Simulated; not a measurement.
MnCl2: geometry relaxation (part 1 of 2)

- system: MnCl2 (R-3m, 3 atoms in the cell)
- method: DFT PBE+D3(BJ), scalar-relativistic, plane waves, PAW, spin-polarised

The structure derives from an entry of the Crystallography Open Database.

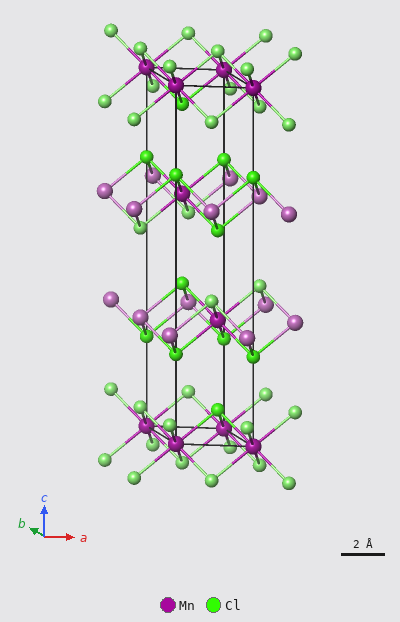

Fig. 1: The structure as given in the input (ball-and-stick view of the cell 3 times as large as that of the calculation, set on its symmetry axes, seen slightly off an axis; neighbours outside the cell are drawn fainter). Near neighbours in the crystal (not all of them lie inside the picture): Mn has 6 Cl at 2.58 Å; Cl has 3 Mn at 2.58 Å.

## The input
```yaml
crystal:
  lattice:
    - [1.843, 1.0640565461, 5.8233333333]
    - [-1.843, 1.0640565461, 5.8233333333]
    - [0.0, -2.1281130922, 5.8233333333]
  atoms:
    - { symbol: Mn, position: [0.0, 0.0, 0.0], spin: 4.8 }
    - { symbol: Cl, position: [0.25, 0.25, 0.25], spin: 0.13 }
    - { symbol: Cl, position: [0.75, 0.75, 0.75], spin: 0.13 }
basis:
  ecutwfc: 420
kpoints:
  mp_grid: { grid: [9, 9, 9] }
hamiltonian:
  xc: pbe
  dispersion: d3bj
scf:
  occupations: { method: gaussian, width: 0.02 }
output:
  forces: true
  stress: true
  eigenvalues: true
  populations: true
  write_density: true
  write_potential: true
  elf: true
  volumetric_format: npy
magnetization:
  spin_polarized: true
relax:
  adjacent_minimum: "off"
  f_tol: 0.01
  max_steps: 40
```

Run on 2 threads of an x86-64 CPU, shared host.

Launch command:
```bash
dft run input.yaml --threads 2 --pin off --max-ram 5120MiB --backend cpu --events-out ev --progress --plain --runs-dir out
```

## What the program printed
```
Warning: output.stress: scf.convergence.dr2_threshold = 1e-7 eV (the SCF's general default) is looser than the 3e-10 eV advised for a printed stress (1e-10 eV for each atom of the cell: 3). What an SCF threshold leaves in a stress goes as its square root, and in the free energy as the threshold itself, and one threshold admits the most on a small cell: of the crystals measured, under no hybrid functional and no lock of the moments, on runs that ended without the residual-converged pass, on stresses that held no estimate of that error, the worst erred by over 100 MPa in a component at 1e-7 eV an atom and by under 5 at 1e-10. Every solve of this run answers to scf.convergence.dr2_threshold, and the tensor of one is reported: a single SCF on the reported geometry and on this run's grids (its basis.xc_grid and basis.ecutrho_ratio typed), with scf.convergence.dr2_threshold at 3e-10 eV or tighter, prints it and tightens no other solve. Else set scf.convergence.dr2_threshold to 3e-10 eV or tighter. The threshold is an SCF's pass mark: one that does not reach it within its budget of iterations ends unconverged, or closes short of it on a stop that the run arms, and scf.convergence.dr2_threshold's page says what that costs each kind of run
basis.fft_grid_basis auto: the FFT boxes are laid along the combinations [[1, -1, 0], [0, 1, 0], [0, -1, 1]] of the cell's own vectors, 3.686, 6.200 and 3.686 Å long. The dense box has 25×45×25 points. Along the cell's own vectors, as sized, it would have 45×45×45, 3.24 times as many. Of the 12 symmetry operations that the crystal satisfies within crystal.symmetry.tolerance (time reversal apart; of a slab, those that keep its plane) the dense box along the cell's own vectors carries 12, and the one as laid loses 8 of those. basis.fft_grid_basis: typed keeps the cell's own vectors: state it where this run's energies or levels are differenced outside the engine with another run's, or held beside a run that keeps those vectors. Those combinations have planes normal to reciprocal vector 3, as the cell's own vectors have. Each planar average written beside output.write_density, output.write_potential has a row for each plane of the box: 25. The volumetric files lie along those combinations, not along the cell's own vectors: a cube or XSF file states them, and fields.json those of NumPy files.
Engine: dft, x86_64-unknown-linux-gnu
Pseudopotentials: kind: paw
Pseudopotential: Mn, paw, valence charge 15, recommended cutoff 420 eV (normal), Mn.paw
Pseudopotential: Cl, paw, valence charge 7, recommended cutoff 420 eV (normal), Cl.paw
Functional definition: PBE
  parameter kappa = 0.804
  parameter beta = 0.06672455060314922
  exchange = pbe_x(kappa = kappa, mu = beta*pi^2/3)
  correlation = pbe_c(beta = beta)
Crystal: 3 atoms, lattice volume = 68.519 Å³
Basis set: ecut = 420 eV, 1333 PW (Γ), FFT grids on a1−a2, a2, −a2+a3, exchange–correlation on 50×90×50 points (8 copies of the dense FFT grid, shifted against one another)
Bands: 22, of which v1, the nominal top of the filled ones, is band 15 counted from 1 (14 counted from 0)
Symmetry: 12 space group operations
Space group: R-3m (ITA 166), of the structure as read, at distance tolerance 4.1e-5 Å
Magnetic group: BNS 166.97 (UNI 1327), of the structure as read, at distance tolerance 4.1e-5 Å
k-points: 85 of 729
Non-local potential: Mn, projectors of the file, l = 0: 3, l = 1: 2, l = 2: 3, l = 3: 1
Non-local potential: Cl, projectors of the file, l = 0: 2, l = 1: 2, l = 2: 2
PAW form: soft (Blöchl's): semilocal exchange-correlation on the pseudo side does not see the compensation charge
PAW one-centre angular grid: Mn, 590 points (default); XC on 64 Gauss nodes
PAW one-centre angular grid: Cl, 110 points (default); XC on 64 Gauss nodes
Initial density: superposition of atomic densities (chi_scale 0.1, normalization cell, long waves kept (reshape's long-wave potential 0.22 eV rms))
Starting moments: Σ|m| = 5.06 μB on 3 of 3 sites
Initial wavefunctions: pseudopotential atomic-orbital guess
Functional: x = pbe(κ = 0.804, μ = 0.2195149727645171), c = pbe(β = 0.06672455060314922)
SCF iter   1: F=—  HF=-6065.286444 eV  |F-HF|=—  |Δ(HF+E_count)|=         —  Δρ=7.98e-2 (↑7.98e-2 ↓7.90e-2)  dr2=2.27e1  dr2_m=9.53e-2  M=4.982 μB ∫|m|=4.982 μB  β_m=0.30  ethr=3.10e-3  ⟨swp⟩=6.1  Hψ=17320  notcnv=0
Mixer restart at iter 1: flushing history
preconditioner: auto → Kerker (q_TF=auto, 2.364 Å⁻¹)  [metal: Δε(μ)=0.007 eV  Ē_g=10.549 eV  σ=0.020 eV  W_gap=0.19  n_scr=16 (ndim 8)  ℏωp=20.6 eV  f_vac=0.043  D(μ)=1.58/eV (n_scr^D=8)]
spin=Collinear: Kerker preconditioning applied to the charge; magnetization (m = ρ↑ − ρ↓) channel mixes plain (no charge-response kernel on spin).
SCF iter   2: F=—  HF=-6062.860524 eV  |F-HF|=—  |Δ(HF+E_count)|=    2.43e0  Δρ=3.50e-2 (↑3.50e-2 ↓3.50e-2)  dr2=7.34e0  dr2_m=1.57e-2  M=5.000 μB ∫|m|=5.000 μB  β_m=0.41  ethr=3.10e-3  ⟨swp⟩=3.0  Hψ=9296  notcnv=0  defer=351
preconditioner: auto → none  [insulator: Δε(μ)=0.581 eV  Ē_g=10.592 eV  σ=0.020 eV  W_gap=1.00  n_scr=16 (ndim 8)  ℏωp=20.6 eV  f_vac=0.035  D(μ)=0.00/eV (n_scr^D=0)  ε∞_Penn≈4.8]
SCF iter   3: F=—  HF=-6061.230222 eV  |F-HF|=—  |Δ(HF+E_count)|=    1.63e0  Δρ=1.30e-2 (↑1.30e-2 ↓1.08e-2)  dr2=2.68e-1  dr2_m=5.69e-3  M=5.000 μB ∫|m|=5.000 μB  β_m=0.42  ethr=3.10e-3  ⟨swp⟩=4.0  Hψ=9045  notcnv=0  defer=348
SCF iter   4: F=—  HF=-6061.469628 eV  |F-HF|=—  |Δ(HF+E_count)|=         —  Δρ=7.85e-3 (↑4.97e-3 ↓7.85e-3)  dr2=6.08e-2  dr2_m=4.92e-3  M=5.000 μB ∫|m|=5.000 μB  β_m=0.42  ethr=9.24e-4  ⟨swp⟩=2.8  Hψ=7085  notcnv=0  defer=347
Mixer restart at iter 4: flushing history
SCF iter   5: F=—  HF=-6061.626839 eV  |F-HF|=—  |Δ(HF+E_count)|=   1.57e-1  Δρ=3.89e-3 (↑3.25e-3 ↓3.89e-3)  dr2=7.06e-3  dr2_m=5.89e-3  M=5.000 μB ∫|m|=5.000 μB  β_m=0.50  ethr=2.10e-4  ⟨swp⟩=2.8  Hψ=7248  notcnv=0  defer=347
SCF iter   6: F=—  HF=-6061.702049 eV  |F-HF|=—  |Δ(HF+E_count)|=   7.52e-2  Δρ=3.64e-3 (↑9.92e-4 ↓3.64e-3)  dr2=1.23e-2  dr2_m=1.84e-3  M=5.000 μB ∫|m|=5.000 μB  β_m=0.63  ethr=2.44e-5  ⟨swp⟩=2.5  Hψ=8066  notcnv=0  defer=347
SCF iter   7: F=—  HF=-6061.734996 eV  |F-HF|=—  |Δ(HF+E_count)|=   3.29e-2  Δρ=1.15e-3 (↑1.15e-3 ↓4.52e-4)  dr2=1.30e-3  dr2_m=2.83e-4  M=5.000 μB ∫|m|=5.000 μB  β_m=0.66  ethr=2.44e-5  ⟨swp⟩=3.1  Hψ=7840  notcnv=0  defer=347
SCF iter   8: F=—  HF=-6061.734569 eV  |F-HF|=—  |Δ(HF+E_count)|=   4.27e-4  Δρ=6.38e-4 (↑6.38e-4 ↓1.57e-4)  dr2=2.96e-4  dr2_m=4.87e-5  M=5.000 μB ∫|m|=5.000 μB  β_m=0.55  ethr=4.49e-6  ⟨swp⟩=2.1  Hψ=6316  notcnv=0  defer=347
SCF iter   9: F=—  HF=-6061.734421 eV  |F-HF|=—  |Δ(HF+E_count)|=   1.48e-4  Δρ=1.63e-4 (↑1.63e-4 ↓3.42e-5)  dr2=2.69e-5  dr2_m=3.07e-6  M=5.000 μB ∫|m|=5.000 μB  β_m=0.74  ethr=1.02e-6  ⟨swp⟩=2.2  Hψ=5895  notcnv=0  defer=347
SCF iter  10: F=—  HF=-6061.734446 eV  |F-HF|=—  |Δ(HF+E_count)|=   2.43e-5  Δρ=1.80e-5 (↑1.80e-5 ↓2.99e-6)  dr2=1.78e-7  dr2_m=5.24e-8  M=5.000 μB ∫|m|=5.000 μB  β_m=0.79  ethr=9.28e-8  ⟨swp⟩=2.4  Hψ=5414  notcnv=0  defer=347
SCF iter  11: F=-6061.734446 eV  HF=-6061.734446 eV  |F-HF|=3.45e-8  |Δ(HF+E_count)|=   1.35e-7  Δρ=5.33e-6 (↑1.27e-6 ↓5.33e-6)  dr2=4.57e-8  dr2_m=3.42e-9  M=5.000 μB ∫|m|=5.000 μB  ethr=6.13e-10  ⟨swp⟩=12.2  Hψ=28744  notcnv=0
SCF 1 converged in 11 iterations: F = -6061.734446 eV  dr2 = 4.57e-8
  greatest PAW one-centre occupation: 1.004 electrons in one spin orbital (limit 2), on the Mn atom at site 0 (counted from 0), in its partial waves of l = 1
relax step   1: F+E_penalty+E_count = -6061.73444594 eV  Δ(F+E_penalty+E_count) = +0.000e0 eV  max|allowed force component| = 5.248e-1 eV/Å  Δτ_max = 0.0000 Å  (11 SCF iters, dr2 threshold 2.50e-6 eV, accepted)
Initial density: handed on by an earlier stage of this run
Starting moments: Σ|m| = 5.06 μB on 3 of 3 sites; this step starts from the density that it was given
Initial wavefunctions: those handed on with the density
iter 1 solved again at ethr=6.33e-5 eV; its pass at ethr=3.10e-3 eV (dr2=1.84e-2 eV) is discarded
SCF iter   1: F=—  HF=-6061.759450 eV  |F-HF|=—  |Δ(HF+E_count)|=         —  Δρ=2.68e-3 (↑2.53e-3 ↓2.68e-3)  dr2=1.75e-2  dr2_m=5.60e-4  M=5.000 μB ∫|m|=5.000 μB  β_m=0.30  ethr=6.33e-5  ⟨swp⟩=2.0  Hψ=18889  notcnv=0  defer=309
preconditioner: auto → none  [insulator: Δε(μ)=1.600 eV  Ē_g=11.256 eV  σ=0.020 eV  W_gap=1.00  n_scr=16 (ndim 8)  ℏωp=20.6 eV  f_vac=0.116  D(μ)=0.00/eV (n_scr^D=0)  ε∞_Penn≈4.3]
SCF iter   2: F=—  HF=-6061.759449 eV  |F-HF|=—  |Δ(HF+E_count)|=   4.45e-7  Δρ=1.72e-3 (↑1.25e-3 ↓1.72e-3)  dr2=3.09e-3  dr2_m=2.43e-4  M=5.000 μB ∫|m|=5.000 μB  β_m=0.38  ethr=6.04e-5  ⟨swp⟩=2.0  Hψ=5876  notcnv=0  defer=327
SCF iter   3: F=—  HF=-6061.764038 eV  |F-HF|=—  |Δ(HF+E_count)|=   4.59e-3  Δρ=8.87e-4 (↑7.09e-4 ↓8.87e-4)  dr2=5.36e-4  dr2_m=1.48e-4  M=5.000 μB ∫|m|=5.000 μB  β_m=0.52  ethr=1.06e-5  ⟨swp⟩=2.9  Hψ=6345  notcnv=0  defer=327
SCF iter   4: F=—  HF=-6061.766677 eV  |F-HF|=—  |Δ(HF+E_count)|=   2.64e-3  Δρ=3.41e-4 (↑1.56e-4 ↓3.41e-4)  dr2=6.36e-5  dr2_m=2.66e-5  M=5.000 μB ∫|m|=5.000 μB  β_m=0.58  ethr=1.85e-6  ⟨swp⟩=2.2  Hψ=5540  notcnv=0  defer=327
SCF iter   5: F=—  HF=-6061.767017 eV  |F-HF|=—  |Δ(HF+E_count)|=   3.40e-4  Δρ=1.84e-4 (↑1.84e-4 ↓1.35e-4)  dr2=4.85e-6  dr2_m=1.44e-5  M=5.000 μB ∫|m|=5.000 μB  β_m=0.69  ethr=2.19e-7  ⟨swp⟩=2.0  Hψ=6462  notcnv=0  defer=327
SCF iter   6: F=—  HF=-6061.767071 eV  |F-HF|=—  |Δ(HF+E_count)|=   5.42e-5  Δρ=4.61e-5 (↑3.02e-5 ↓4.61e-5)  dr2=1.46e-6  dr2_m=4.64e-7  M=5.000 μB ∫|m|=5.000 μB  β_m=0.70  ethr=1.67e-8  ⟨swp⟩=2.0  Hψ=5918  notcnv=0  defer=327
SCF iter   7: F=-6061.767073 eV  HF=-6061.767073 eV  |F-HF|=7.62e-8  |Δ(HF+E_count)|=   1.78e-6  Δρ=1.43e-5 (↑1.43e-5 ↓1.13e-5)  dr2=2.20e-7  dr2_m=3.91e-8  M=5.000 μB ∫|m|=5.000 μB  ethr=5.04e-9  ⟨swp⟩=10.8  Hψ=26263  notcnv=0
SCF 2 converged in 7 iterations: F = -6061.767073 eV  dr2 = 2.20e-7
relax step   2: F+E_penalty+E_count = -6061.76707300 eV  Δ(F+E_penalty+E_count) = -3.263e-2 eV  max|allowed force component| = 2.383e-1 eV/Å  Δτ_max = 0.1093 Å  (7 SCF iters, dr2 threshold 1.72e-5 eV, accepted)
SCF iter   1: F=—  HF=-6061.774146 eV  |F-HF|=—  |Δ(HF+E_count)|=         —  Δρ=7.84e-4 (↑7.38e-4 ↓7.84e-4)  dr2=1.57e-3  dr2_m=5.07e-5  M=5.000 μB ∫|m|=5.000 μB  β_m=0.65  ethr=4.90e-5  ⟨swp⟩=4.3  Hψ=10774  notcnv=0  defer=328
preconditioner: auto → none  [insulator: Δε(μ)=1.647 eV  Ē_g=11.231 eV  σ=0.020 eV  W_gap=1.00  n_scr=16 (ndim 8)  ℏωp=20.6 eV  f_vac=0.099  D(μ)=0.00/eV (n_scr^D=0)  ε∞_Penn≈4.4]
SCF iter   2: F=—  HF=-6061.774722 eV  |F-HF|=—  |Δ(HF+E_count)|=   5.76e-4  Δρ=4.39e-4 (↑3.73e-4 ↓4.39e-4)  dr2=9.15e-4  dr2_m=7.25e-6  M=5.000 μB ∫|m|=5.000 μB  β_m=0.37  ethr=5.42e-6  ⟨swp⟩=2.0  Hψ=7468  notcnv=0  defer=328
SCF iter   3: F=—  HF=-6061.774577 eV  |F-HF|=—  |Δ(HF+E_count)|=   1.46e-4  Δρ=2.80e-4 (↑2.13e-4 ↓2.80e-4)  dr2=4.95e-5  dr2_m=1.44e-5  M=5.000 μB ∫|m|=5.000 μB  β_m=0.54  ethr=3.16e-6  ⟨swp⟩=2.0  Hψ=5754  notcnv=0  defer=328
SCF iter   4: F=—  HF=-6061.774846 eV  |F-HF|=—  |Δ(HF+E_count)|=   2.69e-4  Δρ=1.07e-4 (↑4.32e-5 ↓1.07e-4)  dr2=7.41e-6  dr2_m=2.23e-6  M=5.000 μB ∫|m|=5.000 μB  β_m=0.57  ethr=1.71e-7  ⟨swp⟩=2.1  Hψ=5462  notcnv=0  defer=328
SCF iter   5: F=—  HF=-6061.774876 eV  |F-HF|=—  |Δ(HF+E_count)|=   3.01e-5  Δρ=5.56e-5 (↑5.56e-5 ↓4.17e-5)  dr2=4.67e-7  dr2_m=1.32e-6  M=5.000 μB ∫|m|=5.000 μB  β_m=0.67  ethr=2.55e-8  ⟨swp⟩=2.0  Hψ=5914  notcnv=0  defer=328
SCF iter   6: F=-6061.774881 eV  HF=-6061.774881 eV  |F-HF|=1.92e-7  |Δ(HF+E_count)|=   4.67e-6  Δρ=2.02e-5 (↑8.20e-6 ↓2.02e-5)  dr2=2.95e-7  dr2_m=8.89e-8  M=5.000 μB ∫|m|=5.000 μB  ethr=1.61e-9  ⟨swp⟩=11.8  Hψ=26225  notcnv=0
SCF 3 converged in 6 iterations: F = -6061.774881 eV  dr2 = 2.95e-7
relax step   3: F+E_penalty+E_count = -6061.77488073 eV  Δ(F+E_penalty+E_count) = -7.808e-3 eV  max|allowed force component| = 1.349e-2 eV/Å  Δτ_max = 0.0311 Å  (6 SCF iters, dr2 threshold 3.55e-6 eV, accepted)
SCF iter   1: F=—  HF=-6061.774903 eV  |F-HF|=—  |Δ(HF+E_count)|=         —  Δρ=5.00e-5 (↑4.76e-5 ↓5.00e-5)  dr2=5.59e-6  dr2_m=3.82e-7  M=5.000 μB ∫|m|=5.000 μB  β_m=0.65  ethr=2.06e-7  ⟨swp⟩=2.1  Hψ=8942  notcnv=0  defer=328
preconditioner: auto → none  [insulator: Δε(μ)=1.651 eV  Ē_g=11.217 eV  σ=0.020 eV  W_gap=1.00  n_scr=16 (ndim 8)  ℏωp=20.6 eV  f_vac=0.098  D(μ)=0.00/eV (n_scr^D=0)  ε∞_Penn≈4.4]
SCF iter   2: F=—  HF=-6061.774906 eV  |F-HF|=—  |Δ(HF+E_count)|=   2.28e-6  Δρ=2.93e-5 (↑1.89e-5 ↓2.93e-5)  dr2=3.21e-6  dr2_m=8.22e-8  M=5.000 μB ∫|m|=5.000 μB  β_m=0.38  ethr=1.93e-8  ⟨swp⟩=2.0  Hψ=6483  notcnv=0  defer=328
SCF iter   3: F=—  HF=-6061.774905 eV  |F-HF|=—  |Δ(HF+E_count)|=   3.22e-7  Δρ=1.90e-5 (↑1.65e-5 ↓1.90e-5)  dr2=1.68e-7  dr2_m=1.25e-7  M=5.000 μB ∫|m|=5.000 μB  β_m=0.57  ethr=1.11e-8  ⟨swp⟩=2.0  Hψ=5036  notcnv=0  defer=328
SCF iter   4: F=—  HF=-6061.774906 eV  |F-HF|=—  |Δ(HF+E_count)|=   1.09e-6  Δρ=7.78e-6 (↑2.81e-6 ↓7.78e-6)  dr2=4.21e-8  dr2_m=1.16e-8  M=5.000 μB ∫|m|=5.000 μB  β_m=0.58  ethr=5.81e-10  ⟨swp⟩=2.0  Hψ=5515  notcnv=0  defer=328
SCF iter   5: F=-6061.774907 eV  HF=-6061.774907 eV  |F-HF|=3.73e-9  |Δ(HF+E_count)|=   1.28e-7  Δρ=4.62e-6 (↑3.37e-6 ↓4.62e-6)  dr2=9.12e-9  dr2_m=9.01e-9  M=5.000 μB ∫|m|=5.000 μB  ethr=1.45e-10  ⟨swp⟩=9.6  Hψ=22981  notcnv=0
SCF 4 converged in 5 iterations: F = -6061.774907 eV  dr2 = 9.12e-9
relax step   4: F+E_penalty+E_count = -6061.77490652 eV  Δ(F+E_penalty+E_count) = -2.579e-5 eV  max|allowed force component| = 1.699e-4 eV/Å  Δτ_max = 0.0019 Å  (5 SCF iters, accepted)
```

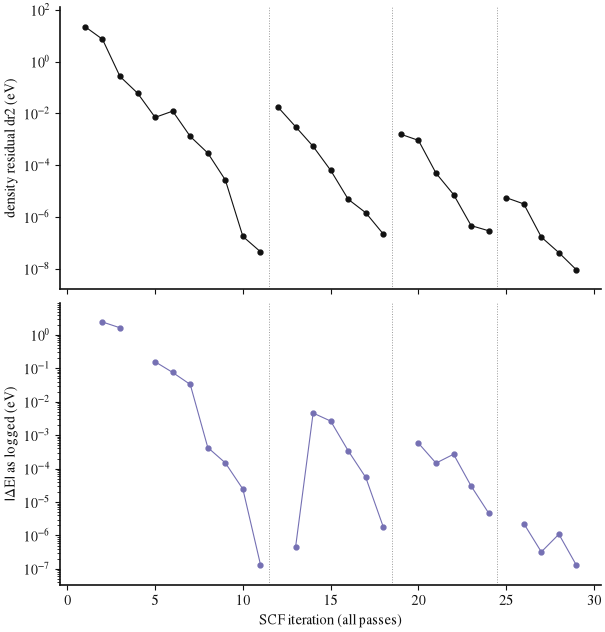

Fig. 2: Convergence of the self-consistent field: density residual dr2 and size of the energy change against the SCF iteration. The dotted lines part the SCF passes of the relaxation: geometry steps, rejected trials and re-solves on a re-selected basis. The passes take 11, 7, 6 and 5 iterations.

Run time: the PBE+D3(BJ) relaxation behind this (3 atoms in its input) took 46 s of wall time on 2 threads (processor not recorded). The program was a development build.
